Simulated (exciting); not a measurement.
Consider Sr2HfO4, space group I4/mmm.

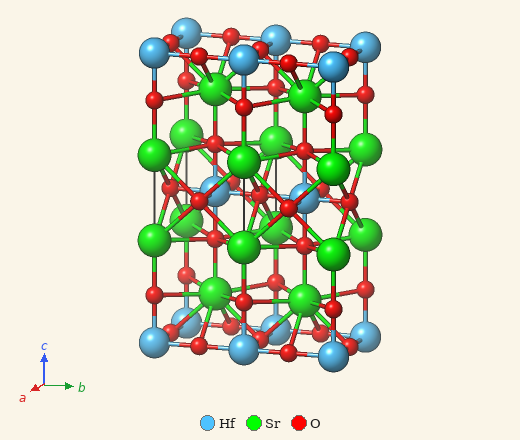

The structure (hafnium blue, strontium green, oxygen red). 1×2×1 conventional cells are drawn. Some periodic images of atoms are drawn too.

```xyz
7
Lattice="-2.0393 2.0393 6.3729 2.0393 -2.0393 6.3729 2.0393 2.0393 -6.3729" Properties=species:S:1:pos:R:3 pbc="T T T"
Hf    0.0000    0.0000    0.0000
Sr    0.0000    0.0000    4.4951
Sr    0.0000    0.0000    8.2507
O     0.0000    0.0000    2.0865
O     0.0000    0.0000   10.6593
O     2.0393    0.0000    0.0000
O     0.0000    2.0393    0.0000
```

Absorber: atom 6, with 2 Hf at 2.04 Å (linear, site symmetry mmm). Method: exciting, all-electron LAPW+lo, LDA, exchange and screened direct term (singlet BSE), 3×3×3 shifted k points, 51 conduction bands, |G+q| up to 3 bohr⁻¹, full RPA screening with nempty = 82, Lorentzian half width 0.45 eV.

Question: What does the O K spectrum look like, and is there a bound core exciton?

Bound core exciton? Yes on this mesh: the first bright state (over 5 % of the brightest) lies at -0.57 eV from the Kohn–Sham onset and at -1.13 eV from the lowest bare transition of its own mesh. Maxima (height): 0.2 eV (0.80), 2.4 eV (0.49), 5.8 eV (0.47), 7.7 eV (0.33), 9.1 eV (0.27), 15.4 eV (0.13) and 17.5 eV (0.13).

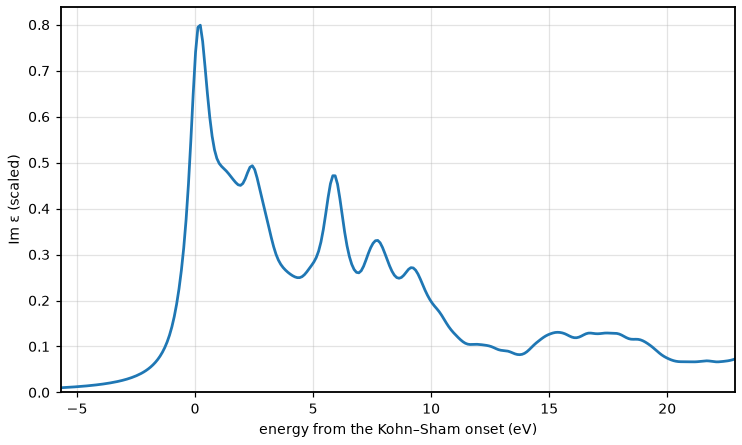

Energy from the Kohn–Sham onset, core level to the lowest empty state found on the meshes used; Im ε in relative units.

Binding energies aren't converged on 27 k points, and fine structure above the first lines is partly noise of the mesh. Exchange and the short-range direct term aren't converged in the kernel cutoff. The zero comes from the unshifted 3×3×5 ground-state mesh; it is exact only where the band minimum lies on that mesh. The structure is a Materials Project entry, computed there, and may be a hypothetical form.

Measured cost of this study's runs, whether or not they are used above (exciting, LDA, LAPW, Sr2HfO4, 7 atoms), on shared hosts:

| run | k-mesh | empty bands | hardware | runs | wall time |
| --- | --- | --- | --- | --- | --- |
| SCF | 3×3×5 | – | 4 MPI ranks of Intel Xeon at 2.70GHz | 2 | 3.6 to 3.9 min each |
| core-level BSE | 3×3×3 | 51 | 4 MPI ranks of Intel Xeon at 2.70GHz | 1 | 39 min |
| core-level BSE, from stored matrix elements | 3×3×3 | 51 | 4 MPI ranks of Intel Xeon at 2.70GHz | 1 | 27 min |
| independent-particle core spectrum, from stored matrix elements | 3×3×3 | 51 | 4 threads of Intel Xeon at 2.70GHz | 1 | 4.5 s |
| core-level BSE without the direct term, from stored matrix elements | 3×3×3 | 51 | 4 threads of Intel Xeon at 2.70GHz | 1 | 27 s |
| core-level BSE without exchange, from stored matrix elements | 3×3×3 | 51 | 4 threads of Intel Xeon at 2.70GHz | 1 | 26 s |
| core-level BSE, from stored matrix elements | 3×3×3 | 51 | 4 threads of Intel Xeon at 2.70GHz | 1 | 27 s |
| SCF (altered settings) | 3×3×5 | – | 4 MPI ranks of Intel Xeon at 2.70GHz | 1 | 93 s |

Each time is that of one step. Some steps read the files of earlier runs, which need not all be listed here.

[Banner, clock and machine lines of the logs are left out without a mark of their own.]

[Logs are printed without paths, hosts, clocks, repeated set-up lines and the standing remarks that a program may print on its own settings, such as how far it seeks lower states.]

[Hosts, paths, dates, database ids (printed as entryN), source tags and the programs' standing remarks are cut or masked in the printed files.]
